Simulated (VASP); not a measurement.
# Interstitial C in a supercell of Zn (Zinc), part 3 of 3

Aim: the formation energy and local structure of interstitial C in Zn (Zinc). The start is a cell from a database of measured crystal structures.

VASP 6.6.1, plane waves and PAW; the level of theory is named at each step.

So far. Step 5 (Reference C): The run ended after 3 ionic steps, 0.007 eV below its first step, once forces and stress met EDIFFG = -0.02. Step 5 (Reference C): Energy at zero smearing: -19.26447 eV.

The database entry behind the starting cell differs from later determinations by our own check (about 0.3 % long), so it need not match the best structure at ambient conditions.

## 6. The defect cell

This step: PBEsol; plane waves and PAW (Zn, C) (VASP 6.6.1).

System of this step: Zn36C (Zinc). The cell holds 37 atoms: 36 Zn and 1 C. Its edges and angles: a = 8.049 Å, b = 8.049 Å, c = 8.931 Å, α = 90.0°, β = 90.0°, γ = 120.0°. It derives from Zn (Zinc). Nearest the centre at fractional (0.000, 0.000, 0.000): C37 at 0.00 Å, Zn19 at 1.91 Å, Zn18 at 1.91 Å, Zn23 at 1.91 Å, Zn2 at 1.91 Å, Zn35 at 1.91 Å, Zn14 at 1.91 Å, Zn33 at 3.29 Å.

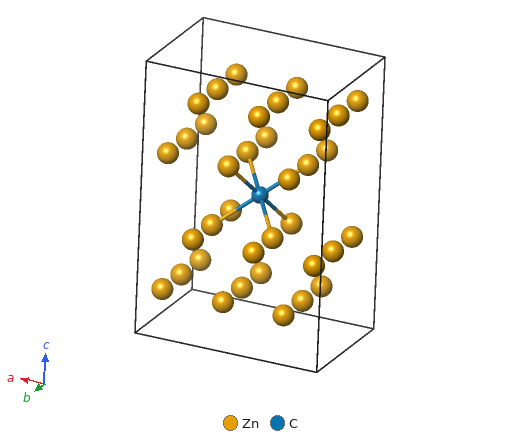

The cell of this step (zinc orange, carbon blue).

The host is treated as a metal, since its gap is under 0.3 eV or closed. The run keeps 12 symmetry operations, which cuts the number of k-points but bars distortions that break them. The atoms relax at the host's fixed cell.

File INCAR:

```
SYSTEM = Zn36C
PREC = Normal
ENCUT = 400
EDIFF = 1E-05
NELM = 120
ISMEAR = 1
SIGMA = 0.2
LREAL = Auto
ALGO = Fast
GGA = PS
LORBIT = 11
LWAVE = .FALSE.
LCHARG = .TRUE.
KPAR = 4
IBRION = 2
NSW = 50
ISIF = 2
EDIFFG = -0.03
POTIM = 0.4
MAXMIX = 40
ISYM = 2
```

File POSCAR:

```
Zn36C
1.0
    8.0491017816      0.0000000000      0.0000000000
   -4.0245508908      6.9707266203      0.0000000000
    0.0000000000      0.0000000000      8.9313288168
Zn C
36 1
Direct
    0.2222222200      0.1111111100      0.3750000000
    0.2222222200      0.1111111100      0.8750000000
    0.2222222200      0.4444444400      0.3750000000
    0.2222222200      0.4444444400      0.8750000000
    0.2222222200      0.7777777800      0.3750000000
    0.2222222200      0.7777777800      0.8750000000
    0.5555555600      0.1111111100      0.3750000000
    0.5555555600      0.1111111100      0.8750000000
    0.5555555600      0.4444444400      0.3750000000
    0.5555555600      0.4444444400      0.8750000000
    0.5555555600      0.7777777800      0.3750000000
    0.5555555600      0.7777777800      0.8750000000
    0.8888888900      0.1111111100      0.3750000000
    0.8888888900      0.1111111100      0.8750000000
    0.8888888900      0.4444444400      0.3750000000
    0.8888888900      0.4444444400      0.8750000000
    0.8888888900      0.7777777800      0.3750000000
    0.8888888900      0.7777777800      0.8750000000
    0.1111111100      0.2222222200      0.1250000000
    0.1111111100      0.2222222200      0.6250000000
    0.1111111100      0.5555555600      0.1250000000
    0.1111111100      0.5555555600      0.6250000000
    0.1111111100      0.8888888900      0.1250000000
    0.1111111100      0.8888888900      0.6250000000
    0.4444444400      0.2222222200      0.1250000000
    0.4444444400      0.2222222200      0.6250000000
    0.4444444400      0.5555555600      0.1250000000
    0.4444444400      0.5555555600      0.6250000000
    0.4444444400      0.8888888900      0.1250000000
    0.4444444400      0.8888888900      0.6250000000
    0.7777777800      0.2222222200      0.1250000000
    0.7777777800      0.2222222200      0.6250000000
    0.7777777800      0.5555555600      0.1250000000
    0.7777777800      0.5555555600      0.6250000000
    0.7777777800      0.8888888900      0.1250000000
    0.7777777800      0.8888888900      0.6250000000
    0.0000000000      0.0000000000      0.0000000000
```

File KPOINTS:

```
Automatic mesh
0
Gamma
5 5 4
0 0 0
```

The projector-augmented-wave data sets are Zn and C (PBE family, release 64).

On the command line:

```console
> mpirun -np 4 vasp_std
```

The log of the run:

```text
[banner, memory and clock lines left out]
running    4 mpi-ranks, on    1 nodes
 distrk:  each k-point on    1 cores,    4 groups
 distr:  one band on    1 cores,    1 groups

 POSCAR found type information on POSCAR ZnC
 POSCAR found :  2 types and      37 ions
 [... a notice as in an earlier step ...]

 LDA part: xc-table for (Slater+PW92), standard interpolation
 POSCAR, INCAR and KPOINTS ok, starting setup
 FFT: planning ... GRIDC
 FFT: planning ... GRID_SOFT
 FFT: planning ... GRID
 WAVECAR not read
 entering main loop
       N       E                     dE             d eps       ncg     rms          rms(c)
DAV:   1     0.385366956325E+04    0.38537E+04   -0.15878E+05  8874   0.231E+03
DAV:   2     0.488785107818E+03   -0.33649E+04   -0.32713E+04  8874   0.563E+02
DAV:   3    -0.366779375832E+02   -0.52546E+03   -0.50267E+03  8930   0.193E+02
DAV:   4    -0.710122889921E+02   -0.34334E+02   -0.33545E+02  9476   0.558E+01
DAV:   5    -0.717073824413E+02   -0.69509E+00   -0.69021E+00  9420   0.621E+00    0.273E+01
RMM:   6    -0.628117444692E+02    0.88956E+01   -0.40970E+01  8886   0.212E+01    0.180E+01
RMM:   7    -0.621429280461E+02    0.66882E+00   -0.20960E+00  8876   0.569E+00    0.102E+01
RMM:   8    -0.619306964888E+02    0.21223E+00   -0.43777E-01  8936   0.203E+00    0.161E+00
RMM:   9    -0.619003810450E+02    0.30315E-01   -0.11370E-01  8887   0.116E+00    0.306E-01
RMM:  10    -0.618995193666E+02    0.86168E-03   -0.85381E-03  8894   0.323E-01    0.141E-01
RMM:  11    -0.618995464295E+02   -0.27063E-04   -0.16081E-03  8934   0.111E-01    0.510E-02
RMM:  12    -0.618995645272E+02   -0.18098E-04   -0.27536E-04  8901   0.513E-02    0.256E-02
RMM:  13    -0.618995647837E+02   -0.25651E-06   -0.62481E-05  7463   0.246E-02
   1 F= -.61899565E+02 E0= -.61904718E+02  d E =-.618996E+02
 curvature:   0.00 expect dE= 0.000E+00 dE for cont linesearch  0.000E+00
 trial: gam= 0.00000 g(F)=  0.126E+01 g(S)=  0.000E+00 ort = 0.000E+00 (trialstep = 0.100E+01)
 search vector abs. value=  0.126E+01
 bond charge predicted
       N       E                     dE             d eps       ncg     rms          rms(c)
DAV:   1    -0.625191296472E+02   -0.61957E+00   -0.25554E+02  9428   0.361E+01    0.311E+00
RMM:   2    -0.627285706896E+02   -0.20944E+00   -0.20780E+00  8927   0.455E+00    0.182E+00
RMM:   3    -0.627193440877E+02    0.92266E-02   -0.22241E-01  8874   0.123E+00    0.953E-01
RMM:   4    -0.627135619831E+02    0.57821E-02   -0.48606E-02  8883   0.773E-01    0.362E-01
RMM:   5    -0.627138165746E+02   -0.25459E-03   -0.59192E-03  8887   0.193E-01    0.124E-01
RMM:   6    -0.627137980056E+02    0.18569E-04   -0.10180E-03  8934   0.100E-01    0.646E-02
RMM:   7    -0.627137855961E+02    0.12410E-04   -0.27049E-04  8885   0.489E-02    0.233E-02
RMM:   8    -0.627137844990E+02    0.10971E-05   -0.50467E-05  6586   0.198E-02
   2 F= -.62713784E+02 E0= -.62717843E+02  d E =-.814220E+00
[... from here on, the cycles between the ionic steps are left out ...]
   3 F= -.62837041E+02 E0= -.62840446E+02  d E =-.937477E+00
   4 F= -.62837941E+02 E0= -.62841399E+02  d E =-.938376E+00
   5 F= -.62866518E+02 E0= -.62869860E+02  d E =-.285771E-01
   6 F= -.62903620E+02 E0= -.62906455E+02  d E =-.656797E-01
   7 F= -.62910358E+02 E0= -.62913144E+02  d E =-.673793E-02
   8 F= -.62915913E+02 E0= -.62918568E+02  d E =-.122926E-01
   9 F= -.62916205E+02 E0= -.62918828E+02  d E =-.125844E-01
  10 F= -.62918439E+02 E0= -.62921019E+02  d E =-.223378E-02
 trial-energy change:   -0.002234  1 .order   -0.002101   -0.002793   -0.001408
 step:   3.8962(harm=  5.1075)  dis= 0.00782  next Energy=   -62.918839 (dE=-0.263E-02)
 bond charge predicted
       N       E                     dE             d eps       ncg     rms          rms(c)
DAV:   1    -0.629189832626E+02   -0.53500E-03   -0.53642E-01  9247   0.164E+00    0.331E-02
RMM:   2    -0.629190962862E+02   -0.11302E-03   -0.12310E-03  8875   0.134E-01    0.138E-02
RMM:   3    -0.629191042663E+02   -0.79801E-05   -0.10537E-04  8789   0.265E-02    0.110E-02
RMM:   4    -0.629191044420E+02   -0.17571E-06   -0.90978E-06  4951   0.938E-03
  11 F= -.62919104E+02 E0= -.62921656E+02  d E =-.289958E-02
 curvature:  -2.72 expect dE=-0.114E-02 dE for cont linesearch -0.227E-03
 trial: gam= 0.07302 g(F)=  0.420E-03 g(S)=  0.000E+00 ort = 0.355E-03 (trialstep = 0.280E+01)
 search vector abs. value=  0.480E-03
 reached required accuracy - stopping structural energy minimisation
```

It took 15 min on 4 MPI ranks of Intel Xeon 6975P-C (Granite Rapids), shared host; peak memory 3.9 GiB.

Parts of OUTCAR (step 6):

```text
   k-points           NKPTS =     17   k-points in BZ     NKDIM =     17   number of bands    NBANDS=    261

   NELECT =     436.0000    total number of electrons

 E-fermi :   3.8499

 k-point     1 :       0.0000    0.0000    0.0000
  band No.  band energies     occupation
    ...
    209       2.9559      2.00000
    210       3.0869      2.00000
    211       3.3939      2.00584
    212       3.3939      2.00585
    213       3.6336      2.06327
    214       4.0361     -0.03286
    215       4.0361     -0.03286
    216       4.1795     -0.04175
    217       4.1795     -0.04174
    218       4.1819     -0.04064
    ...

  Total        8.6814022      8.6814022      7.2897515     -0.0000000     -0.0000000      0.0000000
  in kB       27.7561298     27.7561298     23.3067520     -0.0000000     -0.0000000      0.0000000
  external PRESSURE =      26.2730039 kB  Pullay stress =       0.0000000 kB

 POSITION                                       TOTAL-FORCE (eV/Angst)
 -----------------------------------------------------------------------------------
      1.34395      0.77593      3.37222         0.001553      0.000897     -0.000871
      1.41840      0.81891      7.69338         0.011262      0.006502     -0.006771
      0.00000      3.11095      3.38693         0.000000      0.002652     -0.019897
      0.00000      3.13194      7.74502         0.000000      0.010051     -0.010680
     -1.33039      5.41525      3.38693         0.002297     -0.001326     -0.019897
     -1.31221      5.40475      7.74502         0.008704     -0.005025     -0.010680
      4.02455      0.76092      3.36482         0.000000      0.009956     -0.004117
      4.02455      0.77539      7.84591         0.000000      0.003172      0.029152
      2.67125      3.10490      3.36482         0.008622     -0.004978     -0.004117
      2.68378      3.09767      7.84591         0.002747     -0.001586      0.029152
      1.33039      5.41525      3.38693        -0.002297     -0.001326     -0.019897
      1.31221      5.40475      7.74502        -0.008704     -0.005025     -0.010680
      6.70515      0.77593      3.37222        -0.001553      0.000897     -0.000871
      6.63070      0.81891      7.69338        -0.011262      0.006502     -0.006771
      5.37785      3.10490      3.36482        -0.008622     -0.004978     -0.004117
      5.36532      3.09767      7.84591        -0.002747     -0.001586      0.029152
      4.02455      5.41887      3.37222         0.000000     -0.001793     -0.000871
      4.02455      5.33290      7.69338         0.000000     -0.013004     -0.006771
      0.00000      1.63783      1.23795        -0.000000      0.013004      0.006771
      0.00000      1.55186      5.55911         0.000000      0.001793      0.000871
     -1.34077      3.87306      1.08542         0.002747      0.001586     -0.029152
     -1.35330      3.86582      5.56651         0.008622      0.004978      0.004117
     -2.60615      6.15181      1.23795         0.011262     -0.006502      0.006771
     -2.68060      6.19480      5.55911         0.001553     -0.000897      0.000871
[...]
-----------------------------------------------------------------------------------
    total drift:                               -0.000000     -0.000000      0.000000

  FREE ENERGIE OF THE ION-ELECTRON SYSTEM (eV)
  ---------------------------------------------------
  free  energy   TOTEN  =       -62.9191044420 eV

  energy  without entropy=      -62.9267587274  energy(sigma->0) =      -62.92165587

[... 5 parts as in an earlier step ...]

[... 12 further parts left out ...]
```

The run keeps the 12 symmetry operations of its start, so it cannot find a distortion of lower symmetry.

The steps of the relaxation:

| step | energy less that of the first step (eV) | largest force (eV/Å) |
| --- | --- | --- |
| 1 | 0.0000 | 2.2839 |
| 2 | -0.8142 | 0.7157 |
| 3 | -0.9375 | 0.2268 |
| 4 | -0.9384 | 0.2189 |
| 5 | -0.9670 | 0.1553 |
| 6 | -1.0041 | 0.1020 |
| 7 | -1.0108 | 0.0629 |
| 8 | -1.0163 | 0.0447 |
| 9 | -1.0166 | 0.0510 |
| 10 | -1.0189 | 0.0334 |
| 11 | -1.0195 | 0.0293 |

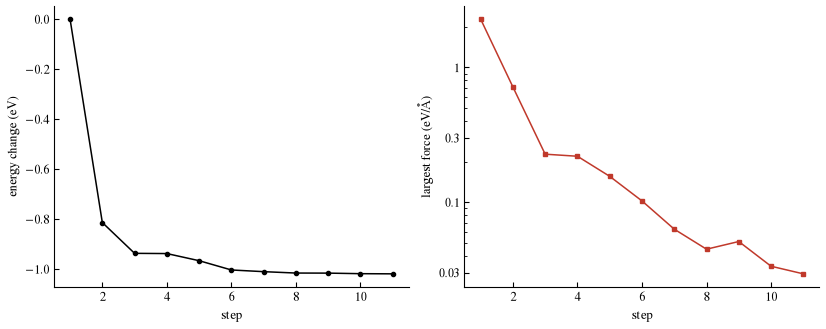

Energy and largest force along the relaxation.

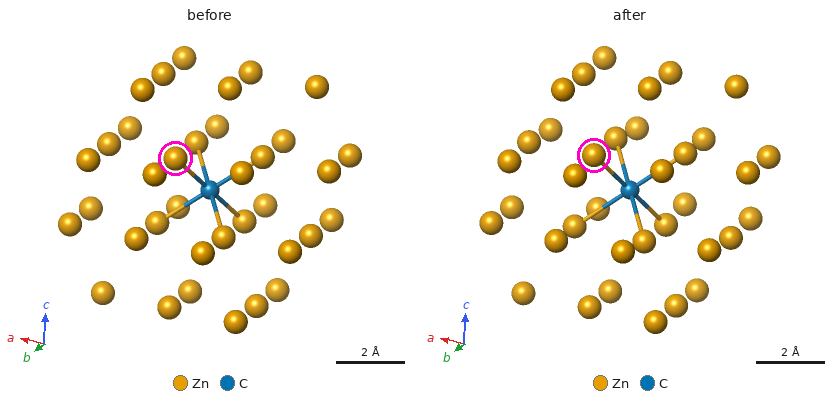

Before and after: the atoms that start within 5 Å of the centre. Zn19, which moves most, is ringed if it is among them.

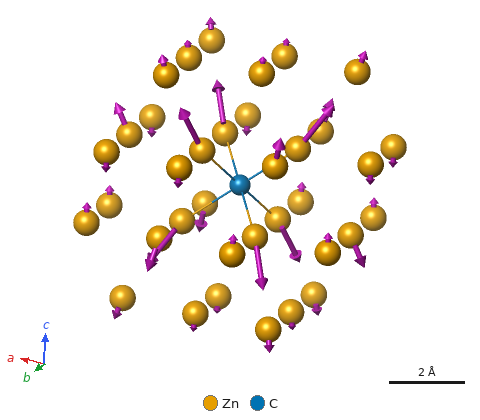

Displacements in the relaxation near the centre, exaggerated; the longest in the cell stands for 0.15 Å.

The atoms that moved most (Å):

| atom | dx | dy | dz | length |
| --- | --- | --- | --- | --- |
| Zn19 | 0.000 | 0.089 | 0.122 | 0.151 |
| Zn18 | 0.000 | -0.089 | -0.122 | 0.151 |
| Zn14 | -0.077 | 0.044 | -0.122 | 0.151 |
| Zn23 | 0.077 | -0.044 | 0.122 | 0.151 |
| Zn2 | 0.077 | 0.044 | -0.122 | 0.151 |
| Zn35 | -0.077 | -0.044 | 0.122 | 0.151 |
| Zn4 | 0.000 | 0.034 | -0.070 | 0.078 |
| Zn33 | 0.000 | -0.034 | 0.070 | 0.078 |

The relaxed structure:

```
Zn C
1.0
     8.04910    0.00000    0.00000
    -4.02455    6.97073    0.00000
     0.00000    0.00000    8.93133
Zn C
36 1
Direct
  0.22263 0.11131 0.37757
  0.23496 0.11748 0.86139
  0.22314 0.44629 0.37922
  0.22465 0.44930 0.86717
  0.22314 0.77686 0.37922
  0.22465 0.77535 0.86717
  0.55458 0.10916 0.37674
  0.55562 0.11124 0.87847
  0.55458 0.44542 0.37674
  0.55562 0.44438 0.87847
  0.55371 0.77686 0.37922
  0.55070 0.77535 0.86717
  0.88869 0.11131 0.37757
  0.88252 0.11748 0.86139
  0.89084 0.44542 0.37674
  0.88876 0.44438 0.87847
  0.88869 0.77737 0.37757
  0.88252 0.76504 0.86139
  0.11748 0.23496 0.13861
  0.11131 0.22263 0.62243
  0.11124 0.55562 0.12153
  0.10916 0.55458 0.62326
  0.11748 0.88252 0.13861
  0.11131 0.88869 0.62243
  0.44930 0.22465 0.13283
  0.44629 0.22314 0.62078
  0.44438 0.55562 0.12153
  0.44542 0.55458 0.62326
  0.44438 0.88876 0.12153
  0.44542 0.89084 0.62326
  0.77535 0.22465 0.13283
  0.77686 0.22314 0.62078
  0.77535 0.55070 0.13283
  0.77686 0.55371 0.62078
  0.76504 0.88252 0.13861
  0.77737 0.88869 0.62243
  0.00000 0.00000 0.00000
```

This step gave:

| Quantity | Value |
| --- | --- |
| electronic cycles | 73 |
| electrons | 436 |
| free energy (TOTEN) | -62.9191 eV |
| energy at zero smearing | -62.9217 eV |
| Fermi energy | 3.850 eV |
| metallic | yes |

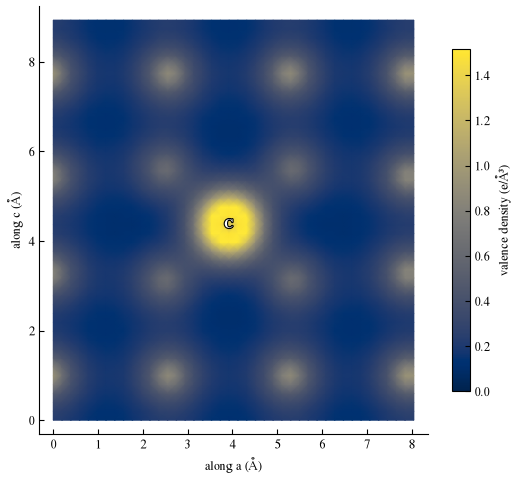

Valence density in the ac plane at fractional y = 0.000, through the centre, with atoms of C within 0.45 Å of it. It is the smooth field of the valence electrons, not physical close to the nuclei.

The run ended after 11 ionic steps, 1.020 eV below its first step, once the forces on the free atoms met EDIFFG = -0.03.

C is held at its start by the symmetry kept, and its nearest atoms are 6 Zn at 2.05 Å.

## 7. Putting the energies together

This step: point defect, PBEsol; plane waves and PAW (VASP 6.6.1).

This step runs nothing: it gathers the runs above.

Numbers from this step:

* formation energy of the neutral defect: 3.345 eV

Formation energy:

| formation energy (eV) | largest move (Å) |
| --- | --- |
| 3.345 | 0.1505 |

The formation energy is the energy of the relaxed defect cell less that of the perfect cell, with each removed atom booked to its reference and each added atom taken from it.

References, in eV an atom: C -9.632 (crystal Fd-3m) and Zn -1.573 (the host). They were run at the supercell's cutoff and functional, without U, and count both elements from their own phases.

## 8. What came out

| Item | Value |
| --- | --- |
| formation energy at charge 0 | 3.345 eV |

In words: Interstitial C costs 3.35 eV at the one site run, which need not be the lowest, with every exchanged atom at the energy of its element. C is held at its start by the symmetry kept, and its nearest atoms are 6 Zn at 2.05 Å. With metallic smearing the value can move by tenths of an eV with the k mesh. The supercell of 36 atoms is small, so interactions between images remain.

[Lines on the potential files, build, host, timing and source positions are cut from VASP's logs without a mark.]

[Logs are printed without paths, hosts, clocks, repeated set-up lines and the standing remarks that a program may print on its own settings, such as how far it seeks lower states.]

[Hosts, paths, dates, database ids (printed as entryN), source tags and the programs' standing remarks are cut or masked in the printed files.]

[Runs that stopped without an error message from VASP are left out.]

[In band tables of VASP the shares of atoms and orbitals are scaled to a sum of 1 inside the atoms' spheres.]
